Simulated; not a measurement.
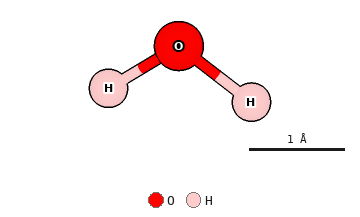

Figure 1. The input geometry (ball-and-stick view, seen at a tilt). Bond lengths as drawn: H–O 0.96 to 0.97 Å.

## Run report: H$_{2}$O, geometry relaxation

System: H$_{2}$O.
Method: RKS PBE0-D4/def2-TZVP.

Figures and captions count atoms from 1; the log counts them from 0 in places.

**Input file**
```yaml
crystal:
  periodic: [false, false, false]
  atoms:
    - {symbol: O, position_ang: [-1.452432, 1.785237, 0.953975]}
    - {symbol: H, position_ang: [-2.391151, 1.616754, 1.052537]}
    - {symbol: H, position_ang: [-1.013244, 0.941042, 1.162734]}
basis:
  gaussian: {orbitals: def2-TZVP}
hamiltonian: {xc: pbe0, dispersion: d4}
relax: {f_tol: 0.005, max_steps: 200}
```

Launch command:
```bash
dft run in.yaml --threads 4 --pin off --events-out ev --progress --plain --max-ram 9574MiB
```

**What the program printed**
```
Functional definition: PBE0
  name "PBE0"
  cite "Adamo & Barone, J. Chem. Phys. 110, 6158 (1999) doi:10.1063/1.478522"
  cite "Perdew, Burke & Ernzerhof, Phys. Rev. Lett. 77, 3865 (1996) doi:10.1103/PhysRevLett.77.3865"
  parent pbe
  parameter a = 0.25
  parameter kappa = 0.804
  parameter beta = 0.06672455060314922
  exchange = (1 - a)*pbe_x(kappa = kappa, mu = beta*pi^2/3) + a*exact_x
  correlation = pbe_c(beta = beta)
239 factors; their error is unknown
mean field evaluation 1: about -2074.4258 eV, gradient 5.0e1 eV
mean field evaluation 2: about -2069.5247 eV, gradient 7.3e1 eV
mean field evaluation 4: about -2078.3236 eV, gradient 1.7e-1 eV
mean field evaluation 8: about -2078.3271 eV, gradient 2.6e-1 eV
mean field -2078.32721024 eV, -76.3771162354 hartree, gradient 3.0e-5 eV, S^2 0.000000; 0 other end points of the search recorded, 0 dependent functions left out
the calculation of the forces begins
reference -2078.32722439 eV, -76.3771167554 hartree; 5, 5 occupied and 38, 38 virtual orbitals, 239 factors
relax step   1: F+E_penalty+E_count = -2078.33148435 eV  Δ(F+E_penalty+E_count) = +0.000e0 eV  max|allowed force component| = 6.312e-1 eV/Å  Δτ_max = 0.0000 Å  (23 SCF iters, accepted)
these checks for a lower state are left out or cut short: starts, cluster_reference, orbital_swaps, neighbouring_geometries, increment
239 factors; their error is unknown
mean field evaluation 16: about -2078.3282 eV, gradient 8.2e-1 eV
mean field -2078.33279377 eV, -76.3773214267 hartree, gradient 1.2e-5 eV, S^2 0.000000; 0 other end points of the search recorded, 0 dependent functions left out
the calculation of the forces begins
reference -2078.33280781 eV, -76.3773219424 hartree; 5, 5 occupied and 38, 38 virtual orbitals, 239 factors
relax step   2: F+E_penalty+E_count = -2078.33705339 eV  Δ(F+E_penalty+E_count) = -5.569e-3 eV  max|allowed force component| = 1.410e-1 eV/Å  Δτ_max = 0.0084 Å  (26 SCF iters, accepted)
these checks for a lower state are left out or cut short: starts, cluster_reference, orbital_swaps, neighbouring_geometries, increment
239 factors; their error is unknown
mean field -2078.33307677 eV, -76.3773318265 hartree, gradient 1.2e-5 eV, S^2 0.000000; 0 other end points of the search recorded, 0 dependent functions left out
the calculation of the forces begins
reference -2078.33309077 eV, -76.3773323412 hartree; 5, 5 occupied and 38, 38 virtual orbitals, 239 factors
relax step   3: F+E_penalty+E_count = -2078.33733252 eV  Δ(F+E_penalty+E_count) = -2.791e-4 eV  max|allowed force component| = 9.911e-4 eV/Å  Δτ_max = 0.0023 Å  (28 SCF iters, accepted)
239 factors; their error is unknown
mean field evaluation 32: about -2078.3295 eV, gradient 2.5e-1 eV
```

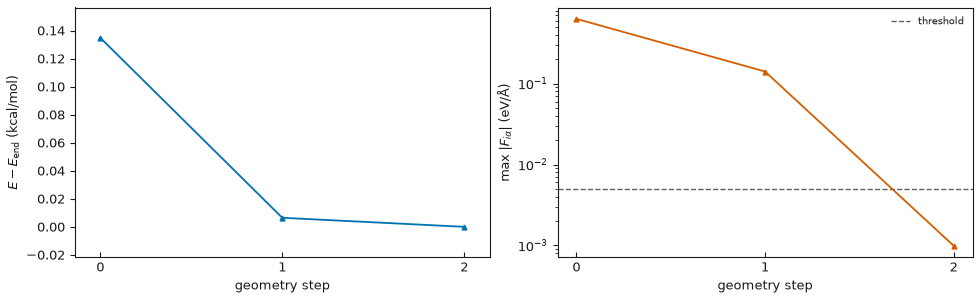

Figure 2. Progress of the relaxation, step by step (the first geometry is step 0 here and step 1 in the log). H3 moves most after the best rigid fit: 0.011 Å. Largest moves by element: H 0.011 Å, O 0.005 Å. Among the contacts that change: O1–H3 0.974 → 0.960 Å. After 2 geometry steps the energy has fallen by 0.13 kcal/mol. The largest force component goes from 0.63 to 0.00099 eV/Å. (Atoms are counted from 1 in the order of the input.)

```
mean field -2078.33307677 eV, -76.3773318265 hartree, gradient 1.2e-5 eV, S^2 0.000000; 1 other end points of the search recorded, 0 dependent functions left out
the calculation of the forces begins
reference -2078.33309077 eV, -76.3773323412 hartree; 5, 5 occupied and 38, 38 virtual orbitals, 239 factors
Total energy: -2078.33734652 eV, -76.3774887371 hartree
Atom 0 at    -1.447975     1.782102     0.954594 Å, force     0.000527     0.000991    -0.000303 eV/Å
Atom 1 at    -2.387390     1.613173     1.053317 Å, force     0.000217    -0.000737     0.000191 eV/Å
Atom 2 at    -1.021462     0.947758     1.161335 Å, force    -0.000744    -0.000254     0.000111 eV/Å
Dipole moment:    -0.189129    -0.369950     0.112638 e Å
```

**Trajectory as extended XYZ (Å, eV, eV/Å), 3 frames, from step=1 to step=3**
```
3
Properties=species:S:1:pos:R:3:forces:R:3 step=1 energy=-2078.33148
O    -1.4524    1.7852    0.9540    0.4165  -0.5708   0.1345
H    -2.3912    1.6168    1.0525   -0.0263  -0.0603   0.0181
H    -1.0132    0.9410    1.1627   -0.3902   0.6312  -0.1526
3
Properties=species:S:1:pos:R:3:forces:R:3 step=2 energy=-2078.33705
O    -1.4490    1.7827    0.9545    0.0942  -0.1266   0.0297
H    -2.3882    1.6140    1.0531   -0.0071  -0.0144   0.0044
H    -1.0197    0.9463    1.1616   -0.0871   0.1410  -0.0341
3
Properties=species:S:1:pos:R:3:forces:R:3 step=3 energy=-2078.33733
O    -1.4480    1.7821    0.9546    0.0005   0.0010  -0.0003
H    -2.3874    1.6132    1.0533    0.0002  -0.0007   0.0002
H    -1.0215    0.9478    1.1613   -0.0007  -0.0003   0.0001
```

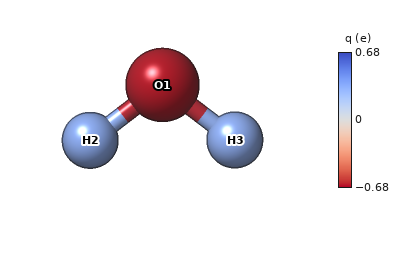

Figure 3. Mulliken charges, as the colour of each atom (ball-and-stick view, seen on its broad side; atoms are numbered from 1 in the order of the input; Mulliken charges depend strongly on the basis). By element: O −0.65 and H +0.32 e.

**Results in brief**

| quantity | value |
| --- | --- |
| outcome | converged |
| total energy | −2078.3373 eV |
| mean-field energy | −2078.3331 eV |
| dispersion energy | −0.0043 eV |
| SCF solution under orbital rotations | stable |
| largest force (length of the vector) at the end | 0.001 eV/Å |
| dipole moment | 2.07 D |
| hardware | 4 threads of Intel Xeon @ 2.50GHz, 180 GiB of memory available, shared host |
| wall time | 3.1 s (CPU time 3.7 s) |
| peak memory | 0.54 GiB |
